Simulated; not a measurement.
# PtS2: single points about a listed cell, part 2 of 2

A set of self-consistent runs on PtS2 under random distortions, further strains and shifts, distortions that keep the symmetry, to map its energy surface near the listed cell.

DFT PBE, scalar-relativistic, plane waves, PAW. The steps go on from the part before.

## (7) A distortion that keeps the symmetry

The COD entry's cell or inner coordinates are ideal or old and differ from later refinements, so a difference from it is no clean test against experiment.

Against the listed cell: strain xx, yy, zz, yz, xz, xy = +5.0, +5.0, -4.0, +0.0, +0.0, +0.0 %; atoms moved by 0.25 Å root mean square, at most 0.31 Å.

input.yaml reads:

```yaml
crystal:
  lattice:
    - [3.7209263615, 0.0, 0.0]
    - [-1.8604631808, 3.2224167547, 0.0]
    - [0.0, 0.0, 4.838054208]
  atoms:
    - { symbol: Pt, position: [0.0, 0.0, 0.0] }
    - { symbol: S, position: [0.3333333333, 0.6666666667, 0.1892342983] }
    - { symbol: S, position: [0.6666666667, 0.3333333333, 0.8107657017] }
basis:
  ecutwfc: 420
kpoints:
  mp_grid: { grid: [12, 12, 8] }
hamiltonian:
  xc: pbe
scf:
  occupations: { method: gaussian, width: 0.05 }
output:
  forces: true
  stress: true
  eigenvalues: true
```

On the command line:

```
$ dft run input.yaml --threads 1 --pin off --max-ram 1331MiB --backend cpu --events-out ev --progress --plain --runs-dir out
```

The log of the run (excerpt; [...] marks lines left out):

```text
Warning: RAYON_NUM_THREADS=1 ignored (pool sized by the plan → 1); use --threads N
[...]
Pseudopotentials: kind: paw
Pseudopotential: Pt, paw, valence charge 18, recommended cutoff 420 eV (normal), Pt.paw
Pseudopotential: S, paw, valence charge 6, recommended cutoff 420 eV (normal), S.paw
Functional definition: PBE
[...]
Crystal: 3 atoms, lattice volume = 58.010 Å³
Basis set: ecut = 420 eV, 1169 PW (Γ), exchange–correlation on 50×50×72 points (8 copies of the dense FFT grid, shifted against one another)
Bands: 19, of which v1, the nominal top of the filled ones, is band 15 counted from 1 (14 counted from 0)
Symmetry: 12 space group operations
Space group: P-3m1 (ITA 164), of the structure as read, at distance tolerance 3.9e-5 Å
k-points: 131 of 1152
[...]
SCF iter   1: F=—  HF=-14327.526020 eV  |F-HF|=—  |Δ(HF+E_count)|=         —  Δρ=5.19e-3  dr2=1.67e-2  ethr=1.77e-3  ⟨swp⟩=6.1  Hψ=13448  notcnv=0
[...]
SCF iter   7: F=-14327.523695 eV  HF=-14327.523695 eV  |F-HF|=1.80e-8  |Δ(HF+E_count)|=   5.16e-7  Δρ=4.75e-6  dr2=1.07e-8  ethr=3.33e-10  ⟨swp⟩=6.8  Hψ=12056  notcnv=0
[...]
SCF converged after 7 iterations
Free energy (F): -14327.523695 eV
[...]
E sigma→0 (E₀):  -14327.523695 eV
Fermi energy:    10.421108 eV
[...]
--- Forces (eV/Å), atoms counted from 1 ---
  atom   1  Pt    -0.00000000     0.00000000     0.00000000
  atom   2  S      0.00000000     0.00000000     2.58762360
  atom   3  S     -0.00000000     0.00000000    -2.58762360
[...]
--- Stress (GPa, compression-positive) ---
       11.347595       0.000000       0.000000
        0.000000      11.347595       0.000000
        0.000000       0.000000      13.618190
  P = ⅓ Tr σ = 12.1045 GPa (121.045 kbar)
--- Band table (eV; the first three rows and the last of 131) ---
  k-point 0: bands = ["-89.4937", "-43.8867", "-43.8867", "-43.3678", "-5.9064", "-1.7306", "2.3199", "2.3199", "3.9711", "6.0807", "6.0807", "8.5958", "8.5958", "8.9385", "9.2374", "12.6352", "12.6352", "15.2580", "15.3533"]
[...]
```

It took 4.5 s on 1 thread of an x86-64 CPU, shared host; peak memory 0.46 GiB.

## (8) A change within the space group

Against the listed cell: strain xx, yy, zz, yz, xz, xy = -2.6, -2.6, +3.4, +0.0, +0.0, +0.0 %; atoms moved by 0.15 Å root mean square, at most 0.18 Å.

input.yaml reads:

```yaml
crystal:
  lattice:
    - [3.4523872732, 0.0, 0.0]
    - [-1.7261936366, 2.9898550823, 0.0]
    - [0.0, 0.0, 5.211983556]
  atoms:
    - { symbol: Pt, position: [0.0, 0.0, 0.0] }
    - { symbol: S, position: [0.3333333333, 0.6666666667, 0.213540579] }
    - { symbol: S, position: [0.6666666667, 0.3333333333, 0.786459421] }
basis:
  ecutwfc: 420
kpoints:
  mp_grid: { grid: [12, 12, 8] }
hamiltonian:
  xc: pbe
scf:
  occupations: { method: gaussian, width: 0.05 }
output:
  forces: true
  stress: true
  eigenvalues: true
```

On the command line:

```
$ dft run input.yaml --threads 1 --pin off --max-ram 1331MiB --backend cpu --events-out ev --progress --plain --runs-dir out
```

The log of the run (excerpt; [...] marks lines left out):

```text
Warning: RAYON_NUM_THREADS=1 ignored (pool sized by the plan → 1); use --threads N
[...]
[... 4 set-up lines as earlier in the session ...]
[...]
Crystal: 3 atoms, lattice volume = 53.799 Å³
Basis set: ecut = 420 eV, 1061 PW (Γ), exchange–correlation on 48×48×72 points (8 copies of the dense FFT grid, shifted against one another)
Bands: 19, of which v1, the nominal top of the filled ones, is band 15 counted from 1 (14 counted from 0)
[... 1 set-up line as earlier in the session ...]
Space group: P-3m1 (ITA 164), of the structure as read, at distance tolerance 3.8e-5 Å
k-points: 131 of 1152
[...]
SCF iter   1: F=—  HF=-14327.607210 eV  |F-HF|=—  |Δ(HF+E_count)|=         —  Δρ=3.48e-3  dr2=9.06e-3  ethr=1.77e-3  ⟨swp⟩=6.0  Hψ=13307  notcnv=0
[...]
SCF iter   7: F=-14327.605379 eV  HF=-14327.605379 eV  |F-HF|=1.00e-8  |Δ(HF+E_count)|=   1.56e-7  Δρ=1.08e-5  dr2=6.91e-8  ethr=3.33e-10  ⟨swp⟩=3.8  Hψ=9972  notcnv=0
[...]
SCF converged after 7 iterations
Free energy (F): -14327.605379 eV
[...]
E sigma→0 (E₀):  -14327.605379 eV
Fermi energy:    11.782620 eV
[...]
--- Forces (eV/Å), atoms counted from 1 ---
  atom   1  Pt     0.00000000     0.00000000     0.00000000
  atom   2  S      0.00000000    -0.00000000     2.75567416
  atom   3  S     -0.00000000     0.00000000    -2.75567416
[...]
--- Stress (GPa, compression-positive) ---
       28.617548       0.000000       0.000000
        0.000000      28.617548      -0.000000
        0.000000       0.000000      20.064598
  P = ⅓ Tr σ = 25.7666 GPa (257.666 kbar)
--- Band table (eV; the first three rows and the last of 131) ---
  k-point 0: bands = ["-88.4424", "-42.7496", "-42.7496", "-42.5565", "-4.8531", "-1.2901", "3.6329", "3.6329", "4.0620", "6.9295", "6.9295", "9.5392", "10.1639", "10.1639", "10.8140", "14.2687", "14.2687", "16.3458", "17.5474"]
[...]
```

Run time: 3.2 s. Hardware: 1 thread of an x86-64 CPU, shared host; peak memory 0.45 GiB.

## (9) A random distortion, cell strained

What differs from the listed cell: strain xx, yy, zz, yz, xz, xy = -2.6, -2.5, -2.4, +0.1, -0.5, -0.1 %; atoms moved by 0.25 Å root mean square, at most 0.35 Å.

input.yaml reads:

```yaml
crystal:
  lattice:
    - [3.4510762894, -0.0035077675, -0.0177159974]
    - [-1.7285759605, 2.9928056813, 0.0119878695]
    - [-0.025194, 0.005139576, 4.917818412]
  atoms:
    - { symbol: Pt, position: [0.0573738163, 0.1058855858, -0.0252778439] }
    - { symbol: S, position: [0.2972532286, 0.6213578951, 0.2607049297] }
    - { symbol: S, position: [0.6453757773, 0.2727565192, 0.7645729142] }
basis:
  ecutwfc: 420
kpoints:
  mp_grid: { grid: [12, 12, 8] }
hamiltonian:
  xc: pbe
scf:
  occupations: { method: gaussian, width: 0.05 }
output:
  forces: true
  stress: true
  eigenvalues: true
  write_density: true
  write_potential: true
  elf: true
  volumetric_format: npy
```

On the command line:

```
$ dft run input.yaml --threads 1 --pin off --max-ram 1331MiB --backend cpu --events-out ev --progress --plain --runs-dir out
```

The log of the run (excerpt; [...] marks lines left out):

```text
Warning: RAYON_NUM_THREADS=1 ignored (pool sized by the plan → 1); use --threads N
[...]
[... 4 set-up lines as earlier in the session ...]
[...]
Crystal: 3 atoms, lattice volume = 50.762 Å³
Basis set: ecut = 420 eV, 971 PW (Γ), exchange–correlation on 48×48×72 points (8 copies of the dense FFT grid, shifted against one another)
Bands: 19, of which v1, the nominal top of the filled ones, is band 15 counted from 1 (14 counted from 0)
Symmetry: 1 space group operations
Space group: P1 (ITA 1), of the structure as read, at distance tolerance 3.7e-5 Å
k-points: 580 of 1152 (time reversal used)
[...]
SCF iter   1: F=—  HF=-14325.404391 eV  |F-HF|=—  |Δ(HF+E_count)|=         —  Δρ=6.27e-3  dr2=1.18e-2  ethr=1.77e-3  ⟨swp⟩=5.5  Hψ=55980  notcnv=0
[...]
SCF iter   8: F=-14325.401159 eV  HF=-14325.401159 eV  |F-HF|=7.72e-9  |Δ(HF+E_count)|=   3.60e-8  Δρ=3.99e-6  dr2=1.27e-8  ethr=3.33e-10  ⟨swp⟩=8.4  Hψ=68988  notcnv=0
[...]
SCF converged after 8 iterations
Free energy (F): -14325.401159 eV
[...]
E sigma→0 (E₀):  -14325.399962 eV
Entropy (-TS):   -0.002392 eV (-0.797 meV/atom)
Fermi energy:    12.696099 eV
[...]
--- Forces (eV/Å), atoms counted from 1 ---
  atom   1  Pt     0.97550087    -7.24781846     3.28801260
  atom   2  S     -0.07544350     3.64338622     2.16468817
  atom   3  S     -0.90005709     3.60442933    -5.45269065
[...]
--- Stress (GPa, compression-positive) ---
       49.294735      -2.012815       2.502370
       -2.012815      29.547522       4.210491
        2.502370       4.210493      30.438184
  P = ⅓ Tr σ = 36.4268 GPa (364.268 kbar)
--- Band table (eV; the first three rows and the last of 580) ---
  k-point 0: bands = ["-87.4636", "-41.9769", "-41.8404", "-41.4854", "-3.7638", "-0.7287", "4.4631", "4.7908", "5.7893", "6.8932", "7.1490", "9.6270", "11.2946", "12.5888", "13.1456", "14.2287", "14.7099", "17.8788", "18.1490"]
[...]
```

It took 37 s on 1 thread of an x86-64 CPU, shared host; peak memory 0.81 GiB.

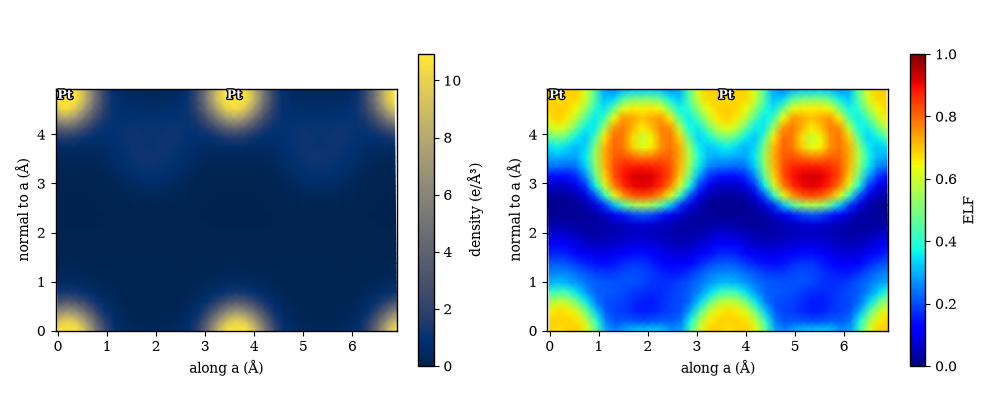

Density (left) and ELF (right) in a lattice plane of the grid's cell (edges 3.45 and 4.92 Å, at 0.106 of the third edge), which holds Pt. Only atoms in the plane are labelled. Both are smooth fields of the valence electrons: close to the nuclei they are not physical.

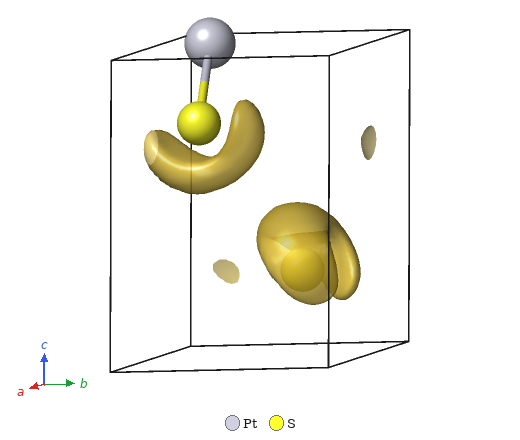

Surface of ELF = 0.85, drawn in one cell.

Outside the cores ELF peaks at 0.93 in the shell around S, 0.8 Å from S; 0.92 beside S, off the lines to its neighbours, 0.8 Å from S; 0.82 on the S–Pt line, 0.7 Å from S.

## (10) Summary of results

The summary covers parts 1 to 2.

```
step                                  case  energy (meV/atom)  pressure (GPa)  largest force (eV/Å)  gap on the mesh (eV)
   2        a distortion of lower symmetry               +0.0             5.2                  3.15                  0.56
   5       a change within the space group             +183.9           -16.8                  2.11                  0.00
   7  a distortion that keeps the symmetry             +127.2            12.1                  2.59                  0.56
   8       a change within the space group             +100.0            25.8                  2.76                  1.13
   9    a random distortion, cell strained             +835.1            36.4                  8.02                  0.00
```

Energies are counted from step 2, with the smearing taken to zero. A gap of 0.00 means none on the mesh at this level.

**Reading.** Among the distorted cells of the listed formula and level the largest force, 8.02 eV/Å, acts on Pt1 in step 9. The pressure is 36.4 GPa in the smallest cell and -16.8 GPa in the largest; between them shape and moved atoms count too. Among the distorted cells of the listed formula and level the gap runs from none (metal) to 1.13 eV. These runs have no spin-orbit coupling; with Pt it would split and shift bands.
